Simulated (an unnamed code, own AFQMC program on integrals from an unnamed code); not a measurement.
**AlGeH2 (doublet): quantum Monte Carlo beside coupled cluster at scale of all distances = 1.766, cc-pVDZ**

Aim: compute AlGeH2 (doublet) with auxiliary-field quantum Monte Carlo on the same integrals as coupled cluster, and set the energies side by side.

Method: cc-pVDZ, frozen cores; program: unnamed code, Gaussian basis, and an in-house AFQMC program on its integrals; all values are calculated.

The runs, in order: PBE (unrestricted); r2SCAN (unrestricted); PBE0 (unrestricted); B3LYP (unrestricted); wB97M-V (unrestricted); B2PLYP (unrestricted); CCSD(T) on ROHF; CCSDT(Q) on ROHF; Phaseless AFQMC, CISD trial on ROHF; CCSD(T) on UHF; CCSDT(Q) on UHF; Phaseless AFQMC, CISD trial on UHF.

8 further runs of the same task are left out: 1 for a known fault of the program, 7 that didn't finish. Runs told in other sessions of the task aren't counted.

### 1 The system

The geometry derives from a PBE0/def2-TZVP stationary point (not a proven minimum). All distances are scaled together. No spin-orbit coupling is included. The filled d shell of Ge may be among the frozen orbitals whatever the setting's name suggests.

4 atoms, charge 0, spin multiplicity 2.

Atoms are counted from 1 here; the program's logs count them from 0.

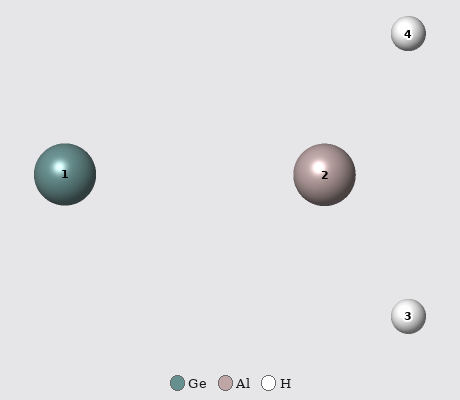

The structure; germanium teal, aluminium light grey, hydrogen white; atoms are numbered from 1 in the order of the file.

### 2 PBE (unrestricted)

The input, in.yaml:

```yaml
crystal:
  periodic: [false, false, false]
  atoms:
    - {symbol: Ge, position_ang: [0.000000, 0.000000, 1.295248]}
    - {symbol: Al, position_ang: [0.000000, 0.000000, -3.144838]}
    - {symbol: H, position_ang: [0.000000, -2.427591, -4.580734]}
    - {symbol: H, position_ang: [0.000000, 2.427591, -4.580734]}
basis:
  gaussian: {orbitals: cc-pVDZ}
magnetization: {spin_polarized: true, initial_magnetization: 1}
hamiltonian: {xc: {name: PBE}}
output: {orbitals: {seedname: orbitals}}
```

Run with:

```console
> dft run in.yaml --threads 1 --pin off --events-out ev --progress --plain --max-ram 1382MiB
```

Log:

```text
Functional definition: PBE
  name "PBE"
  cite "Perdew, Burke & Ernzerhof, Phys. Rev. Lett. 77, 3865 (1996) doi:10.1103/PhysRevLett.77.3865"
  parent pbe
  parameter kappa = 0.804
  parameter beta = 0.06672455060314922
  exchange = pbe_x(kappa = kappa, mu = beta*pi^2/3)
  correlation = pbe_c(beta = beta)
595 factors; integrals over basis functions are off by at most 7.0e-4 eV
mean field evaluation 1: about -63117.7264 eV, gradient 1.8e1 eV
mean field evaluation 2: about -63020.8785 eV, gradient 5.8e1 eV
mean field evaluation 4: about -63118.1018 eV, gradient 2.3e1 eV
mean field evaluation 8: about -63126.2861 eV, gradient 4.0e0 eV
mean field evaluation 16: about -63126.6346 eV, gradient 2.1e-1 eV
mean field evaluation 32: about -63123.4029 eV, gradient 8.7e0 eV
mean field evaluation 64: about -63126.1378 eV, gradient 3.1e0 eV
mean field evaluation 96: about -63125.1421 eV, gradient 4.4e0 eV
mean field evaluation 128: about -63126.2103 eV, gradient 1.8e-6 eV
mean field evaluation 160: about -63126.2169 eV, gradient 2.0e-1 eV
mean field evaluation 192: about -63126.3149 eV, gradient 6.0e-4 eV
mean field evaluation 224: about -63121.8023 eV, gradient 9.5e0 eV
mean field evaluation 256: about -63126.2400 eV, gradient 2.1e0 eV
mean field -63126.63588788 eV, -2319.8610801090 hartree, gradient 7.5e-6 eV, S^2 1.777837; 18 other end points of the search recorded, 0 dependent functions left out
reference -63126.63593457 eV, -2319.8610818247 hartree; 24, 23 occupied and 31, 32 virtual orbitals, 595 factors
Total energy: -63126.63593457 eV, -2319.8610818247 hartree
```

It took 16 s on 1 thread of Intel Xeon 6975P-C (Granite Rapids), shared host.

From the report: ⟨S²⟩ of the determinant 1.778 (pure doublet: 0.75). The determinant of PBE (⟨S²⟩ 1.78) is far from a pure spin state, so its energy mixes those of several spin states; that is harmless only where they are near-degenerate.

### 3 r2SCAN (unrestricted)

Changes to in.yaml since step 2:

```diff
@@ -10,3 +10,2 @@
 magnetization: {spin_polarized: true, initial_magnetization: 1}
-hamiltonian: {xc: {name: PBE}}
-output: {orbitals: {seedname: orbitals}}
+hamiltonian: {xc: {name: r2SCAN}}
```

Same command.

Log, cut to the lines that bear on the results:

```text
Functional definition: r2SCAN
  name "r2SCAN"
  cite "Furness, Kaplan, Ning, Perdew & Sun, J. Phys. Chem. Lett. 11, 8208 (2020) doi:10.1021/acs.jpclett.0c02405"
  cite "Furness, Kaplan, Ning, Perdew & Sun, J. Phys. Chem. Lett. 11, 9248 (2020) doi:10.1021/acs.jpclett.0c03077"
  parent r2scan
[...]
595 factors; integrals over basis functions are off by at most 7.0e-4 eV
[...]
mean field -63137.63642932 eV, -2320.2653425504 hartree, gradient 1.6e-6 eV, S^2 1.963691; 24 other end points of the search recorded, 0 dependent functions left out
reference -63137.63644556 eV, -2320.2653431471 hartree; 24, 23 occupied and 31, 32 virtual orbitals, 595 factors
Total energy: -63137.63644556 eV, -2320.2653431471 hartree
```

Wall time 48 s (1 thread of Intel Xeon 6975P-C (Granite Rapids), shared host).

From the report: ⟨S²⟩ of the determinant 1.964 (pure doublet: 0.75). The determinant of r2SCAN (⟨S²⟩ 1.96) is far from a pure spin state, so its energy mixes those of several spin states; that is harmless only where they are near-degenerate.

### 4 PBE0 (unrestricted)

Changes to in.yaml since step 3:

```diff
@@ -10,2 +10,3 @@
 magnetization: {spin_polarized: true, initial_magnetization: 1}
-hamiltonian: {xc: {name: r2SCAN}}
+hamiltonian: {xc: {name: PBE0}}
+output: {orbitals: {seedname: orbitals}}
```

The command is unchanged.

Log, cut to the lines that bear on the results:

```text
Functional definition: PBE0
  name "PBE0"
  cite "Adamo & Barone, J. Chem. Phys. 110, 6158 (1999) doi:10.1063/1.478522"
  cite "Perdew, Burke & Ernzerhof, Phys. Rev. Lett. 77, 3865 (1996) doi:10.1103/PhysRevLett.77.3865"
  parent pbe
[...]
595 factors; integrals over basis functions are off by at most 7.0e-4 eV
[...]
mean field -63128.47629081 eV, -2319.9287136692 hartree, gradient 7.4e-6 eV, S^2 1.917154; 14 other end points of the search recorded, 0 dependent functions left out
reference -63128.47632610 eV, -2319.9287149661 hartree; 24, 23 occupied and 31, 32 virtual orbitals, 595 factors
Total energy: -63128.47632610 eV, -2319.9287149661 hartree
```

Wall time 15 s (1 thread of Intel Xeon 6975P-C (Granite Rapids), shared host).

From the report: ⟨S²⟩ of the determinant 1.917 (pure doublet: 0.75). The determinant of PBE0 (⟨S²⟩ 1.92) is far from a pure spin state, so its energy mixes those of several spin states; that is harmless only where they are near-degenerate.

### 5 B3LYP (unrestricted)

Changes to in.yaml since step 4:

```diff
@@ -10,3 +10,2 @@
 magnetization: {spin_polarized: true, initial_magnetization: 1}
-hamiltonian: {xc: {name: PBE0}}
-output: {orbitals: {seedname: orbitals}}
+hamiltonian: {xc: {name: B3LYP}}
```

The command is unchanged.

Log, cut to the lines that bear on the results:

```text
Functional definition: B3LYP
  name "B3LYP"
  cite "Stephens, Devlin, Chabalowski & Frisch, J. Phys. Chem. 98, 11623 (1994) doi:10.1021/j100096a001"
  cite "Becke, Phys. Rev. A 38, 3098 (1988) doi:10.1103/PhysRevA.38.3098"
  cite "Lee, Yang & Parr, Phys. Rev. B 37, 785 (1988) doi:10.1103/PhysRevB.37.785"
  cite "Vosko, Wilk & Nusair, Can. J. Phys. 58, 1200 (1980) doi:10.1139/p80-159"
[...]
595 factors; integrals over basis functions are off by at most 7.0e-4 eV
[...]
mean field -63141.00232402 eV, -2320.3890368991 hartree, gradient 1.5e-6 eV, S^2 1.839709; 21 other end points of the search recorded, 0 dependent functions left out
reference -63141.00260994 eV, -2320.3890474066 hartree; 24, 23 occupied and 31, 32 virtual orbitals, 595 factors
Total energy: -63141.00260994 eV, -2320.3890474066 hartree
```

Run time: 27 s. Hardware: 1 thread of Intel Xeon 6975P-C (Granite Rapids), shared host.

From the report: ⟨S²⟩ of the determinant 1.840 (pure doublet: 0.75). The determinant of B3LYP (⟨S²⟩ 1.84) is far from a pure spin state, so its energy mixes those of several spin states; that is harmless only where they are near-degenerate.

### 6 wB97M-V (unrestricted)

Changes to in.yaml since step 5:

```diff
@@ -10,2 +10,3 @@
 magnetization: {spin_polarized: true, initial_magnetization: 1}
-hamiltonian: {xc: {name: B3LYP}}
+hamiltonian: {xc: {name: wB97M-V}}
+output: {orbitals: {seedname: orbitals}}
```

The command is unchanged.

Log, cut to the lines that bear on the results:

```text
Functional definition: wB97M-V
  name "wB97M-V"
  cite "Mardirossian & Head-Gordon, J. Chem. Phys. 144, 214110 (2016) doi:10.1063/1.4952647"
  cite "Becke, J. Chem. Phys. 107, 8554 (1997) doi:10.1063/1.475007"
  cite "Vydrov & Van Voorhis, J. Chem. Phys. 133, 244103 (2010) doi:10.1063/1.3521275"
  # Of w^i u^j: cxij and so on, Table III.
[...]
  gx(w, u) = 1 - cx + cx01*u + cx10*w
  gss(w, u) = css00 + css04*u^4 + css10*w + css20*w^2 + css43*w^4*u^3
  gos(w, u) = cos00 + cos10*w + (cos20 + cos21*u)*w^2 + (cos60 + cos61*u)*w^6
[...]
      + integral(e_c_pw_mod_opposite_spin*gos(b97_w_opposite, b97_u_opposite)) + vv10(b, c)
595 factors; integrals over basis functions are off by at most 7.0e-4 eV
188 factors; integrals over basis functions are off by at most 2.3e-5 eV
[...]
mean field -63134.92502449 eV, -2320.1657002610 hartree, gradient 6.4e-7 eV, S^2 1.905448; 14 other end points of the search recorded, 0 dependent functions left out
reference -63134.92507204 eV, -2320.1657020084 hartree; 24, 23 occupied and 31, 32 virtual orbitals, 595 factors
Total energy: -63134.92507204 eV, -2320.1657020084 hartree
```

Wall time 78 s (1 thread of Intel Xeon 6975P-C (Granite Rapids), shared host); peak memory 0.3 GiB.

From the report: ⟨S²⟩ of the determinant 1.905 (pure doublet: 0.75). The determinant of wB97M-V (⟨S²⟩ 1.91) is far from a pure spin state, so its energy mixes those of several spin states; that is harmless only where they are near-degenerate.

### 7 B2PLYP (unrestricted)

Changes to in.yaml since step 6:

```diff
@@ -10,3 +10,3 @@
 magnetization: {spin_polarized: true, initial_magnetization: 1}
-hamiltonian: {xc: {name: wB97M-V}}
-output: {orbitals: {seedname: orbitals}}
+hamiltonian: {xc: {name: B2PLYP}}
+correlation: {electrons: outside_noble_gas}
```

Same command.

Log, cut to the lines that bear on the results:

```text
Functional definition: B2PLYP
  name "B2PLYP"
  cite "Grimme, J. Chem. Phys. 124, 034108 (2006) doi:10.1063/1.2148954"
  cite "Becke, Phys. Rev. A 38, 3098 (1988) doi:10.1103/PhysRevA.38.3098"
  cite "Lee, Yang & Parr, Phys. Rev. B 37, 785 (1988) doi:10.1103/PhysRevB.37.785"
[...]
595 factors; integrals over basis functions are off by at most 7.0e-4 eV
[...]
mean field -63123.28217918 eV, -2319.7378335874 hartree, gradient 1.1e-8 eV, S^2 2.071966; 18 other end points of the search recorded, 0 dependent functions left out
19 core orbitals not correlated: weight in the atoms' cores, before any rotation towards them, 1.000 or more for the frozen orbitals, at most 0.000 for the correlated occupied ones
reference -63123.28236068 eV, -2319.7378402576 hartree; 5, 4 occupied and 31, 32 virtual orbitals, 595 factors
second order -3.13924840 eV of doubles, -0.00000000 eV of singles
Total energy: -63124.12995775 eV, -2319.7689888753 hartree
```

Wall time 27 s (1 thread of Intel Xeon 6975P-C (Granite Rapids), shared host).

From the report: ⟨S²⟩ of the determinant 2.072 (pure doublet: 0.75). The determinant of B2PLYP (⟨S²⟩ 2.07) is far from a pure spin state, so its energy mixes those of several spin states; that is harmless only where they are near-degenerate.

### 8 CCSD(T) on ROHF

Changes to in.yaml since step 7:

```diff
@@ -9,4 +9,3 @@
   gaussian: {orbitals: cc-pVDZ}
-magnetization: {spin_polarized: true, initial_magnetization: 1}
-hamiltonian: {xc: {name: B2PLYP}}
-correlation: {electrons: outside_noble_gas}
+magnetization: {spin_polarized: false, initial_magnetization: 1}
+correlation: {method: ccsd_t, electrons: outside_noble_gas, hamiltonian_folder: ham}
```

Same command.

Log, cut to the lines that bear on the results:

```text
Functional definition: HF
  name "HF"
  cite "Fock, Z. Phys. 61, 126 (1930) doi:10.1007/BF01340294"
  parent pbe
[...]
595 factors; integrals over basis functions are off by at most 7.0e-4 eV
[...]
mean field -63078.84147506 eV, -2318.1046678342 hartree, gradient 1.9e-6 eV, S^2 0.750000; 24 other end points of the search recorded, 0 dependent functions left out
[...]
determinant -63078.84147506 eV, -2318.1046678342 hartree, with singles and doubles -63083.24087679 eV, -2318.2663428655 hartree
determinant -63078.68993404 eV, -2318.0990988041 hartree, with singles and doubles -63083.11735496 eV, -2318.2618035221 hartree
determinant -63078.65505076 eV, -2318.0978168673 hartree, with singles and doubles -63083.08135920 eV, -2318.2604807021 hartree
determinant -63078.05125840 eV, -2318.0756279076 hartree, with singles and doubles -63083.21412917 eV, -2318.2653599086 hartree
[...]
determinant -63077.69673209 eV, -2318.0625993057 hartree, with singles and doubles -63084.30880327 eV, -2318.3055884398 hartree
determinant -63077.68243006 eV, -2318.0620737159 hartree, with singles and doubles -63084.29136515 eV, -2318.3049476009 hartree
unrestricted determinant -63081.00481141 eV, -2318.1841689786 hartree, S^2 2.3831
19 core orbitals not correlated: weight in the atoms' cores, before any rotation towards them, 1.000 or more for the frozen orbitals, at most 0.000 for the correlated occupied ones
reference -63077.68243006 eV, -2318.0620737159 hartree; 5, 4 occupied and 31, 32 virtual orbitals, 595 factors
second order -3.98943203 eV of doubles, -0.06199955 eV of singles
cycle   1  -6.60894080 eV  change   -5.7e-6 eV  update   4.9e-6
[...]
cycle   4  -6.60894187 eV  change    2.4e-6 eV  update   1.4e-6
perturbative correction -0.51313242 eV, -0.0188572685 hartree
WARN: these amplitudes may be one of several solutions (largest doubles amplitude 0.33, level shift 2.05 eV)
Total energy: -63084.80450435 eV, -2318.3238051184 hartree
```

Run time: 56 s. Hardware: 1 thread of Intel Xeon 6975P-C (Granite Rapids), shared host.

From the report: correlation -7.1221 eV; T1 0.304; largest double amplitude 0.33. The report flags that the cluster equations may have other roots.

This run also writes the integrals to the folder ham.

### 9 CCSDT(Q) on ROHF

Changes to in.yaml since step 8:

```diff
@@ -10,2 +10,2 @@
 magnetization: {spin_polarized: false, initial_magnetization: 1}
-correlation: {method: ccsd_t, electrons: outside_noble_gas, hamiltonian_folder: ham}
+correlation: {method: ccsdt_q, electrons: outside_noble_gas}
```

The command is unchanged.

Log:

```text
Functional definition: HF
  name "HF"
  cite "Fock, Z. Phys. 61, 126 (1930) doi:10.1007/BF01340294"
  parent pbe
  exchange = exact_x
  correlation = 0
1014 factors; integrals over basis functions are off by at most 1.7e-7 eV
mean field evaluation 1: about -63072.9896 eV, gradient 1.6e1 eV
mean field evaluation 2: about -63072.9963 eV, gradient 1.6e1 eV
mean field evaluation 4: about -63077.7827 eV, gradient 3.6e0 eV
mean field evaluation 8: about -63078.0363 eV, gradient 1.1e0 eV
mean field evaluation 16: about -63078.0513 eV, gradient 6.9e-4 eV
mean field evaluation 32: about -63078.8415 eV, gradient 1.0e-5 eV
mean field evaluation 64: about -63072.9896 eV, gradient 1.6e1 eV
mean field evaluation 96: about -63078.0989 eV, gradient 1.8e0 eV
mean field evaluation 128: about -63078.8413 eV, gradient 6.1e-2 eV
mean field evaluation 160: about -63078.8405 eV, gradient 2.0e-1 eV
mean field evaluation 192: about -63071.6643 eV, gradient 4.9e0 eV
mean field evaluation 224: about -63078.6924 eV, gradient 5.9e-1 eV
mean field evaluation 256: about -63072.4947 eV, gradient 5.4e0 eV
mean field evaluation 288: about -63073.2670 eV, gradient 5.3e0 eV
mean field evaluation 320: about -63078.4936 eV, gradient 2.8e0 eV
mean field evaluation 352: about -63077.8467 eV, gradient 6.0e0 eV
mean field evaluation 384: about -63078.6900 eV, gradient 2.2e-3 eV
mean field evaluation 416: about -63078.6749 eV, gradient 4.5e-1 eV
mean field evaluation 448: about -63078.6900 eV, gradient 5.0e-3 eV
mean field evaluation 480: about -63078.6551 eV, gradient 7.9e-3 eV
mean field evaluation 512: about -63077.6536 eV, gradient 8.0e-1 eV
mean field evaluation 544: about -63077.6967 eV, gradient 5.3e-3 eV
mean field evaluation 576: about -63075.9913 eV, gradient 1.7e-1 eV
mean field evaluation 608: about -63075.9984 eV, gradient 4.4e-2 eV
mean field evaluation 640: about -63076.1197 eV, gradient 3.2e-1 eV
mean field evaluation 672: about -63076.1120 eV, gradient 2.3e-1 eV
mean field evaluation 704: about -63078.4428 eV, gradient 3.1e0 eV
mean field evaluation 736: about -63074.8983 eV, gradient 1.1e1 eV
mean field evaluation 768: about -63073.8776 eV, gradient 5.8e0 eV
mean field evaluation 800: about -63077.7842 eV, gradient 2.8e-2 eV
mean field evaluation 832: about -63076.7391 eV, gradient 2.5e0 eV
mean field evaluation 864: about -63076.7730 eV, gradient 3.0e0 eV
mean field evaluation 896: about -63075.8728 eV, gradient 5.1e0 eV
mean field evaluation 928: about -63074.3465 eV, gradient 1.1e1 eV
mean field evaluation 960: about -63074.0025 eV, gradient 1.1e-3 eV
mean field evaluation 992: about -63073.0490 eV, gradient 3.5e-1 eV
mean field evaluation 1024: about -63073.7602 eV, gradient 1.9e0 eV
mean field evaluation 1056: about -63072.7391 eV, gradient 4.2e0 eV
mean field evaluation 1088: about -63077.7842 eV, gradient 4.9e-3 eV
mean field evaluation 1120: about -63076.8837 eV, gradient 1.3e0 eV
mean field evaluation 1152: about -63077.4556 eV, gradient 4.0e0 eV
mean field evaluation 1184: about -63075.9658 eV, gradient 7.7e-1 eV
mean field evaluation 1216: about -63073.8929 eV, gradient 5.0e0 eV
mean field evaluation 1248: about -63078.0493 eV, gradient 3.3e-1 eV
mean field evaluation 1280: about -63077.0422 eV, gradient 2.5e-4 eV
mean field evaluation 1312: about -63076.0454 eV, gradient 2.6e0 eV
mean field evaluation 1344: about -63068.8580 eV, gradient 2.6e1 eV
mean field evaluation 1376: about -63076.9877 eV, gradient 5.4e-4 eV
mean field -63078.84148556 eV, -2318.1046682198 hartree, gradient 2.3e-6 eV, S^2 0.750000; 25 other end points of the search recorded, 0 dependent functions left out
[... 19 lines left out ...]
determinant -63078.84148556 eV, -2318.1046682198 hartree, with singles and doubles -63083.24089620 eV, -2318.2663435789 hartree
determinant -63078.68995473 eV, -2318.0990995646 hartree, with singles and doubles -63083.11740623 eV, -2318.2618054063 hartree
determinant -63078.65507119 eV, -2318.0978176181 hartree, with singles and doubles -63083.08139823 eV, -2318.2604821365 hartree
determinant -63078.05126988 eV, -2318.0756283294 hartree, with singles and doubles -63083.21416886 eV, -2318.2653613673 hartree
determinant -63077.81584563 eV, -2318.0669766479 hartree, with singles and doubles -63083.06452098 eV, -2318.2598619092 hartree
determinant -63077.78424920 eV, -2318.0658155004 hartree, with singles and doubles -63083.03571021 eV, -2318.2588031330 hartree
determinant -63077.69674426 eV, -2318.0625997532 hartree, with singles and doubles -63083.46322540 eV, -2318.2745140263 hartree
determinant -63077.68244166 eV, -2318.0620741422 hartree, with singles and doubles -63083.44916967 eV, -2318.2739974878 hartree
determinant -63077.04218581 eV, -2318.0385451739 hartree, with singles and doubles -63082.41192201 eV, -2318.2358793393 hartree
determinant -63076.98768687 eV, -2318.0365423747 hartree, with singles and doubles -63082.53551608 eV, -2318.2404213375 hartree
determinant -63076.97543017 eV, -2318.0360919490 hartree, with singles and doubles -63082.53143370 eV, -2318.2402713129 hartree
determinant -63075.99837434 eV, -2318.0001858099 hartree, with singles and doubles -63081.07177020 eV, -2318.1866296687 hartree
determinant -63078.84148556 eV, -2318.1046682198 hartree, with singles and doubles -63083.32941065 eV, -2318.2695964251 hartree
determinant -63078.68995473 eV, -2318.0990995646 hartree, with singles and doubles -63083.22739803 eV, -2318.2658475302 hartree
determinant -63078.65507119 eV, -2318.0978176181 hartree, with no singles and doubles
determinant -63078.05126988 eV, -2318.0756283294 hartree, with singles and doubles -63083.34280665 eV, -2318.2700887188 hartree
determinant -63077.81584563 eV, -2318.0669766479 hartree, with singles and doubles -63083.23403695 eV, -2318.2660915061 hartree
determinant -63077.78424920 eV, -2318.0658155004 hartree, with singles and doubles -63083.20985188 eV, -2318.2652027214 hartree
determinant -63077.69674426 eV, -2318.0625997532 hartree, with singles and doubles -63084.30884288 eV, -2318.3055898954 hartree
determinant -63077.68244166 eV, -2318.0620741422 hartree, with singles and doubles -63084.29140429 eV, -2318.3049490390 hartree
[... 1 line left out ...]
unrestricted determinant -63081.00484768 eV, -2318.1841703115 hartree, S^2 2.3831
19 core orbitals not correlated: weight in the atoms' cores, before any rotation towards them, 1.000 or more for the frozen orbitals, at most 0.000 for the correlated occupied ones
[... 1 line left out ...]
second order -3.98952754 eV of doubles, -0.06199933 eV of singles
[... 299 lines left out ...]
the amplitudes didn't converge, or were refused; trying again from first-order amplitudes
[... 21 lines left out ...]
Error: SIGTERM received: run cancelled behind 2019 evaluations of the mean field
```

Wall time 2.9 min (1 thread of Intel Xeon 6975P-C (Granite Rapids), shared host).

The run was cut at its time limit; it gives no energy for the table.

(Part 1 of 2 ends here.)
